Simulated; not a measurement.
# Al₂H (doublet): one geometry, many settings at distance Al1–H3 = 2.950 Å

Aim: run Al₂H (doublet) at one geometry under a spread of methods and options, and see what each costs and gives.

Program: an electronic-structure code, Gaussian basis. Level of theory: the settings change from run to run. These are calculated values, not measurements.

15 further runs of the same task are left out: 13 that didn't finish, 2 set aside as unsound or not needed.

### Step 1. The geometry

The geometry derives from a PBE0/def2-TZVP stationary point (not a proven minimum). One bond is set to the value named and the two fragments are kept rigid.

3 atoms, charge 0, spin multiplicity 2.

Atoms are counted from 1 here; the program's logs count them from 0.

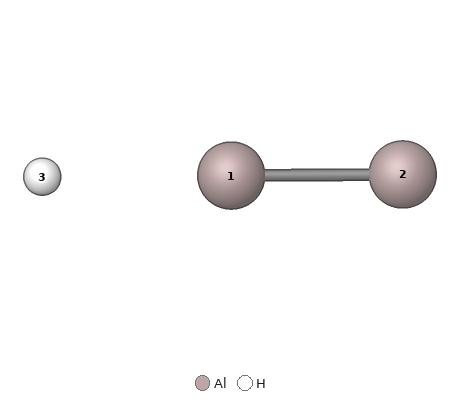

The structure; aluminium light grey, hydrogen white; atoms are numbered from 1 in the order of the file.

Geometry (Å):

```xyz
3
Al2H
Al    0.0000    0.0000   -0.0910
Al    0.0000    0.0000   -2.7680
H     0.0000    0.0000    2.8590
```

### Step 2. HF/STO-3G

Input file in.yaml:

```yaml
crystal:
  periodic: [false, false, false]
  atoms:
    - {symbol: Al, position_ang: [0.000000, 0.000000, -0.091021]}
    - {symbol: Al, position_ang: [0.000000, 0.000000, -2.767959]}
    - {symbol: H, position_ang: [0.000000, 0.000000, 2.858979]}
basis:
  gaussian: {orbitals: STO-3G}
magnetization: {spin_polarized: false, initial_magnetization: 1}
hamiltonian: {xc: hf}
output: {forces: true, orbitals: {seedname: orbitals}}
```

Started as:

```sh
> dft run in.yaml --threads 1 --pin off --events-out ev --progress --plain --max-ram 2393MiB
```

What it wrote:

```text
Functional definition: HF
  name "HF"
  cite "Fock, Z. Phys. 61, 126 (1930) doi:10.1007/BF01340294"
  parent pbe
  exchange = exact_x
  correlation = 0
197 factors; integrals over basis functions are off by at most 1.3e-4 eV
mean field evaluation 1: about -13010.4621 eV, gradient 6.6e0 eV
mean field evaluation 2: about -13010.4724 eV, gradient 6.6e0 eV
mean field evaluation 4: about -13013.7163 eV, gradient 5.1e0 eV
mean field evaluation 8: about -13013.7954 eV, gradient 4.4e0 eV
mean field evaluation 16: about -13000.5204 eV, gradient 3.1e1 eV
mean field evaluation 32: about -13010.1939 eV, gradient 3.1e0 eV
mean field -13013.96870667 eV, -478.2545287854 hartree, gradient 1.6e-5 eV, S^2 0.750000; 0 other end points of the search recorded, 0 dependent functions left out
the calculation of the forces begins
reference -13013.96870667 eV, -478.2545287854 hartree; 14, 13 occupied and 5, 6 virtual orbitals, 197 factors
Total energy: -13013.96870667 eV, -478.2545287854 hartree
Atom 0 at     0.000000     0.000000    -0.091021 Å, force    -0.000000     0.000000    -1.479104 eV/Å
Atom 1 at     0.000000     0.000000    -2.767959 Å, force     0.000000    -0.000000     1.893939 eV/Å
Atom 2 at     0.000000     0.000000     2.858979 Å, force    -0.000000    -0.000000    -0.414835 eV/Å
Dipole moment:    -0.000000    -0.000000    -0.285944 e Å
```

It took 0.09 s on 1 thread of Intel Xeon Platinum 8488C, shared host.

### Step 3. CCSD(T)/cc-pVDZ

in.yaml: that of step 2 with these lines changed.

```diff
@@ -7,5 +7,6 @@
 basis:
-  gaussian: {orbitals: STO-3G}
+  gaussian: {orbitals: cc-pVDZ}
 magnetization: {spin_polarized: false, initial_magnetization: 1}
-hamiltonian: {xc: hf}
-output: {forces: true, orbitals: {seedname: orbitals}}
+hamiltonian: {xc: {name: PBE0}}
+correlation: {method: ccsd_t, electrons: outside_noble_gas, diis_vectors: 12}
+output: {forces: true}
```

The command is unchanged.

What it wrote, shortened:

```text
Functional definition: PBE0
  name "PBE0"
  cite "Adamo & Barone, J. Chem. Phys. 110, 6158 (1999) doi:10.1063/1.478522"
  cite "Perdew, Burke & Ernzerhof, Phys. Rev. Lett. 77, 3865 (1996) doi:10.1103/PhysRevLett.77.3865"
  parent pbe
[...]
406 factors; integrals over basis functions are off by at most 7.8e-4 eV
[...]
mean field -13198.96506173 eV, -485.0530194388 hartree, gradient 5.8e-6 eV, S^2 0.750000; 5 other end points of the search recorded, 0 dependent functions left out
[...]
unrestricted determinant -13177.82325057 eV, -484.2760722092 hartree, S^2 1.7790
10 core orbitals not correlated: weight in the atoms' cores, before any rotation towards them, 1.000 or more for the frozen orbitals, at most 0.000 for the correlated occupied ones
reference -13176.42402409 eV, -484.2246515843 hartree; 4, 3 occupied and 27, 28 virtual orbitals, 406 factors
second order -3.23540522 eV of doubles, -0.20518005 eV of singles
cycle   1  -3.86242879 eV  change   -6.0e-1 eV  update   1.2e-1
[...]
cycle  23  -4.40904041 eV  change   -5.6e-7 eV  update   3.4e-7
perturbative correction -0.30111130 eV, -0.0110656363 hartree
WARN: these amplitudes may be one of several solutions (largest doubles amplitude 0.32, level shift 0.66 eV)
[...]
Total energy: -13181.13417580 eV, -484.3977464670 hartree
Atom 0 at     0.000000     0.000000    -0.091021 Å, force     0.000000    -0.000000     1.268801 eV/Å
Atom 1 at     0.000000     0.000000    -2.767959 Å, force     0.000000    -0.000000    -0.328744 eV/Å
Atom 2 at     0.000000     0.000000     2.858979 Å, force    -0.000000    -0.000000    -0.940057 eV/Å
Dipole moment:    -0.000000     0.000000    -0.394903 e Å
```

It took 4 s on 1 thread of Intel Xeon Platinum 8488C, shared host.

From the report: correlation -4.7102 eV; T1 0.045; largest double amplitude 0.32. The orbitals are Kohn-Sham ones, so correlation energy and T1 don't compare with those on Hartree-Fock orbitals. The report flags that the cluster equations may have other roots.

### Step 4. NEVPT4(SD)(3,2)/STO-3G

Input file in.yaml:

```yaml
crystal:
  periodic: [false, false, false]
  atoms:
    - {symbol: Al, position_ang: [0.000000, 0.000000, -0.091021]}
    - {symbol: Al, position_ang: [0.000000, 0.000000, -2.767959]}
    - {symbol: H, position_ang: [0.000000, 0.000000, 2.858979]}
basis:
  gaussian: {orbitals: STO-3G}
magnetization: {spin_polarized: false, initial_magnetization: 1}
correlation: {method: fic_nevpt4_sd, electrons: valence, active_space: {window: {electrons: 3, orbitals: 2}}}
accuracy: high
scf: {lower_state_search: light}
```

Launched as before.

What it wrote, shortened:

```text
Functional definition: HF
  name "HF"
  cite "Fock, Z. Phys. 61, 126 (1930) doi:10.1007/BF01340294"
  parent pbe
[...]
305 factors; integrals over basis functions are off by at most 6.6e-9 eV
[...]
mean field -13013.96864200 eV, -478.2545264089 hartree, gradient 2.2e-8 eV, S^2 0.750000; 1 other end points of the search recorded, 0 dependent functions left out
reference -13013.96864200 eV, -478.2545264089 hartree; 14, 13 occupied and 5, 6 virtual orbitals, 305 factors
state -13013.96864200 eV, -478.2545264089 hartree
state -13013.96864200 eV, -478.2545264089 hartree; corrected -13015.80063771 eV, -478.3218510091 hartree
WARN: 1 active orbitals are nearly empty or full. The corrections depend on them more than the energy does, and are more stable in an active space without them
Total energy: -13015.80063771 eV, -478.3218510091 hartree
```

Wall time 0.42 s (1 thread of Intel Xeon Platinum 8488C, shared host).

From the report: 2 determinants; active occupations 2.00, 1.00. The report marks this result as in doubt.

### Step 5. MP2 on UHF/cc-pVDZ

Input file in.yaml:

```yaml
crystal:
  periodic: [false, false, false]
  atoms:
    - {symbol: Al, position_ang: [0.000000, 0.000000, -0.091021]}
    - {symbol: Al, position_ang: [0.000000, 0.000000, -2.767959]}
    - {symbol: H, position_ang: [0.000000, 0.000000, 2.858979]}
basis:
  gaussian: {orbitals: cc-pVDZ}
magnetization: {spin_polarized: true, initial_magnetization: 1}
correlation: {method: mp2, electrons: outside_noble_gas}
scf: {lower_state_search: full}
output: {forces: true}
```

Launched as before.

What it wrote, shortened:

```text
Functional definition: HF
  name "HF"
  cite "Fock, Z. Phys. 61, 126 (1930) doi:10.1007/BF01340294"
  parent pbe
[...]
406 factors; integrals over basis functions are off by at most 7.8e-4 eV
[...]
mean field -13177.84206883 eV, -484.2767637674 hartree, gradient 1.9e-6 eV, S^2 1.666917; 31 other end points of the search recorded, 0 dependent functions left out
10 core orbitals not correlated: weight in the atoms' cores, before any rotation towards them, 1.000 or more for the frozen orbitals, at most 0.000 for the correlated occupied ones
reference -13177.84206883 eV, -484.2767637674 hartree; 4, 3 occupied and 27, 28 virtual orbitals, 406 factors
second order -2.17300277 eV of doubles, -0.00000000 eV of singles
[...]
Total energy: -13180.01507160 eV, -484.3566201461 hartree
Atom 0 at     0.000000     0.000000    -0.091021 Å, force    -0.000000    -0.000000     0.710500 eV/Å
Atom 1 at     0.000000     0.000000    -2.767959 Å, force     0.000000     0.000000    -0.287416 eV/Å
Atom 2 at     0.000000     0.000000     2.858979 Å, force     0.000000    -0.000000    -0.423084 eV/Å
Dipole moment:    -0.000000    -0.000000    -0.195184 e Å
```

Run time: 2.8 s. Hardware: 1 thread of Intel Xeon Platinum 8488C, shared host.

From the report: ⟨S²⟩ of the determinant 1.667 (pure doublet: 0.75). The determinant is far from a pure spin state, so its energy mixes those of several spin states (harmless only where they are near-degenerate, as at dissociation).

### Step 6. MRCISD+Q(3,2)/STO-3G

Input file in.yaml:

```yaml
crystal:
  periodic: [false, false, false]
  atoms:
    - {symbol: Al, position_ang: [0.000000, 0.000000, -0.091021]}
    - {symbol: Al, position_ang: [0.000000, 0.000000, -2.767959]}
    - {symbol: H, position_ang: [0.000000, 0.000000, 2.858979]}
basis:
  gaussian: {orbitals: STO-3G}
magnetization: {spin_polarized: false, initial_magnetization: 1}
hamiltonian: {pseudopotentials: {relativity: none}}
correlation: {method: fic_mrcisd_q, electrons: valence, active_space: {window: {electrons: 3, orbitals: 2}, states: [{multiplicity: 2, weights: [1, 1]}], root: 1}}
```

Launched as before.

What it wrote, shortened:

```text
Functional definition: HF
  name "HF"
  cite "Fock, Z. Phys. 61, 126 (1930) doi:10.1007/BF01340294"
  parent pbe
[...]
297 factors; integrals over basis functions are off by at most 2.7e-8 eV
[...]
mean field -13013.96864200 eV, -478.2545264087 hartree, gradient 3.2e-6 eV, S^2 0.750000; 1 other end points of the search recorded, 0 dependent functions left out
reference -13013.96864200 eV, -478.2545264087 hartree; 14, 13 occupied and 5, 6 virtual orbitals, 297 factors
state -13013.88402490 eV, -478.2514167875 hartree
state -13010.33084002 eV, -478.1208396518 hartree
contracted CI cycle   1: correlation 0.00000000 eV, 0.0000000000 hartree, residual 6.50e0 eV
contracted CI cycle   2: correlation -1.86316026 eV, -0.0684698767 hartree, residual 1.39e0 eV
contracted CI cycle   3: correlation -1.95034820 eV, -0.0716739743 hartree, residual 3.48e-1 eV
[...]
contracted CI cycle   8: correlation -2.14278000 eV, -0.0787457126 hartree, residual 9.95e-2 eV
contracted CI cycle   9: correlation -2.14350274 eV, -0.0787722726 hartree, residual 5.68e-2 eV
contracted CI cycle  10: correlation -2.14379221 eV, -0.0787829106 hartree, residual 3.20e-2 eV
contracted CI cycle  11: correlation -2.14388233 eV, -0.0787862223 hartree, residual 1.89e-2 eV
contracted CI cycle  12: correlation -2.14391339 eV, -0.0787873640 hartree, residual 1.03e-2 eV
contracted CI cycle  13: correlation -2.14392405 eV, -0.0787877555 hartree, residual 5.63e-3 eV
contracted CI cycle  14: correlation -2.14392579 eV, -0.0787878195 hartree, residual 2.02e-3 eV
contracted CI cycle  15: correlation -2.14392601 eV, -0.0787878276 hartree, residual 7.13e-4 eV
contracted CI cycle  16: correlation -2.14392603 eV, -0.0787878285 hartree, residual 2.12e-4 eV
state -13010.33084002 eV, -478.1208396518 hartree; corrected -13012.87286698 eV, -478.2142574195 hartree
Total energy: -13012.87286698 eV, -478.2142574195 hartree
```

Run time: 0.21 s. Hardware: 1 thread of Intel Xeon Platinum 8488C, shared host.

From the report: 2 determinants; active occupations (of the averaged states) 1.50, 1.50.

### Step 7. CCSDTQ on UHF/STO-3G

Input file in.yaml:

```yaml
crystal:
  periodic: [false, false, false]
  atoms:
    - {symbol: Al, position_ang: [0.000000, 0.000000, -0.091021]}
    - {symbol: Al, position_ang: [0.000000, 0.000000, -2.767959]}
    - {symbol: H, position_ang: [0.000000, 0.000000, 2.858979]}
basis:
  gaussian: {orbitals: STO-3G}
magnetization: {spin_polarized: true, initial_magnetization: 1}
correlation: {method: ccsdtq, electrons: outside_noble_gas, diis_vectors: 1}
accuracy: high
scf: {lower_state_search: off}
```

The command is unchanged.

What it wrote, shortened:

```text
Functional definition: HF
  name "HF"
  cite "Fock, Z. Phys. 61, 126 (1930) doi:10.1007/BF01340294"
  parent pbe
[...]
305 factors; integrals over basis functions are off by at most 6.6e-9 eV
[...]
mean field -13013.98220735 eV, -478.2550249263 hartree, gradient 8.4e-9 eV, S^2 0.760610; 0 other end points of the search recorded, 0 dependent functions left out
10 core orbitals not correlated: weight in the atoms' cores, before any rotation towards them, 1.000 or more for the frozen orbitals, at most 0.000 for the correlated occupied ones
reference -13013.98220735 eV, -478.2550249263 hartree; 4, 3 occupied and 5, 6 virtual orbitals, 305 factors
second order -1.16801001 eV of doubles, -0.00000000 eV of singles
cycle   1  -1.62770543 eV  change   -4.6e-1 eV  update   8.1e-2
[...]
cycle 120  -2.00188599 eV  change  -2.5e-11 eV  update  8.3e-10
Total energy: -13015.98409335 eV, -478.3285928797 hartree
Checks for a lower state left out: stability, starts, cluster_reference, orbital_swaps, neighbouring_geometries, increment
```

Run time: 10 s. Hardware: 1 thread of Intel Xeon Platinum 8488C, shared host.

From the report: ⟨S²⟩ of the determinant 0.761 (pure doublet: 0.75); correlation -2.0019 eV; T1 0.013; largest double amplitude 0.14.

### Step 8. The runs in one table

 † marks a result that the program doubts.

```
                                              level         correlated  functions  energy (eV)    time
                                          HF/STO-3G                            19  -13013.9687  0.09 s
               CCSD(T)/cc-pVDZ (on PBE0 orbitals) †  outside noble gas         41  -13181.1342     4 s
                           NEVPT4(SD)(3,2)/STO-3G †            valence         19  -13015.8006  0.42 s
                                 MP2 on UHF/cc-pVDZ  outside noble gas         41  -13180.0151   2.8 s
MRCISD+Q(3,2)/STO-3G (excited root 1 of an average)            valence         19  -13012.8729  0.21 s
                               CCSDTQ on UHF/STO-3G  outside noble gas         19  -13015.9841    10 s
```

### Step 9. Outcome

| quantity | value |
| --- | --- |
| runs | 6 |
| quickest | HF/STO-3G, 0.09 s |
| slowest | CCSDTQ on UHF/STO-3G, 10 s |

Total energies in different bases, with other cores or another treatment of relativity can't be set against each other. CCSDTQ on UHF/STO-3G took 111 times as long as HF/STO-3G; the jobs differ in more than the method.
